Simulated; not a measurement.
**CH2Si (triplet): trial inputs and their diagnosis at distance Si1–H3 = 3.262 Å**

2 inputs are run for CH2Si (triplet) as typed; the log has to tell whether the result can be used and what must change.

Method: the settings change from run to run; program: unnamed code, Gaussian basis.

### Step 1. The system

The geometry derives from a PBE0/def2-TZVP stationary point (not a proven minimum). One bond is set to the value named and the two fragments are kept rigid.

4 atoms, charge 0, spin multiplicity 3.

Atoms are counted from 1 here; the program's logs count them from 0.

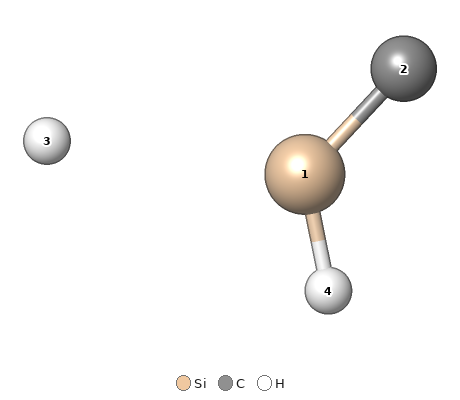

The geometry (silicon light orange, carbon grey, hydrogen white); atoms are numbered from 1 in the order of the file.

### Step 2. Try 1

in.yaml reads:

```yaml
crystal:
  periodic: [false, false, false]
  atoms:
    - {symbol: Si, position_ang: [0.000000, -0.034415, 0.452813]}
    - {symbol: C, position_ang: [0.000000, -0.034415, -1.367443]}
    - {symbol: H, position_ang: [0.000000, 2.615933, 2.354471]}
    - {symbol: H, position_ang: [0.000000, -1.246904, 1.322789]}
basis:
  gaussian: {orbitals: "6-31G*"}
magnetization: {spin_polarized: false, initial_magnetization: 2}
correlation: {method: mp2, frozen_orbitals: {Si: 20}}
output: {forces: true}
```

Started as:

```
$ dft run in.yaml --threads 1 --pin off --events-out ev --progress --plain --max-ram 2393MiB
```

Log:

```text
Functional definition: HF
  name "HF"
  cite "Fock, Z. Phys. 61, 126 (1930) doi:10.1007/BF01340294"
  parent pbe
  exchange = exact_x
  correlation = 0
Error: "frozen_orbitals" has no count for C
```

It took 0.06 s on 1 thread of Arm Neoverse N1, shared host.

**Diagnosis.** The run was refused. The frozen-orbital counts are incomplete or too large. Cure: leave frozen_orbitals out, or give each element a count that its core has.

### Step 3. Try 2

in.yaml reads:

```yaml
crystal:
  periodic: [false, false, false]
  atoms:
    - {symbol: Si, position_ang: [0.000000, -0.034415, 0.452813]}
    - {symbol: C, position_ang: [0.000000, -0.034415, -1.367443]}
    - {symbol: H, position_ang: [0.000000, 2.615933, 2.354471]}
    - {symbol: H, position_ang: [0.000000, -1.246904, 1.322789]}
basis:
  gaussian: {orbitals: cc-pVDZ}
magnetization: {spin_polarized: false, initial_magnetization: 3}
hamiltonian: {xc: {name: r2SCAN}}
correlation: {method: ccsd_t, electrons: all}
output: {forces: true}
```

The command is unchanged.

Log:

```text
Error: a molecule whose nuclei and cores have a total charge of 22 cannot have a net charge of 0 together with 3 unpaired electrons
```

Run time: 0.03 s. Hardware: 1 thread of Arm Neoverse N1, shared host.

**Diagnosis.** The run was refused. The number of unpaired electrons doesn't fit the electron count. To mend it, make charge and initial_magnetization agree.

### Step 4. How the runs ended

```
try               level    ended                                                            cause    time
  1  MP2 on ROHF/6-31G*  refused            the frozen-orbital counts are incomplete or too large  0.06 s
  2     CCSD(T)/cc-pVDZ  refused  the number of unpaired electrons doesn't fit the electron count  0.03 s
```

2 refused.
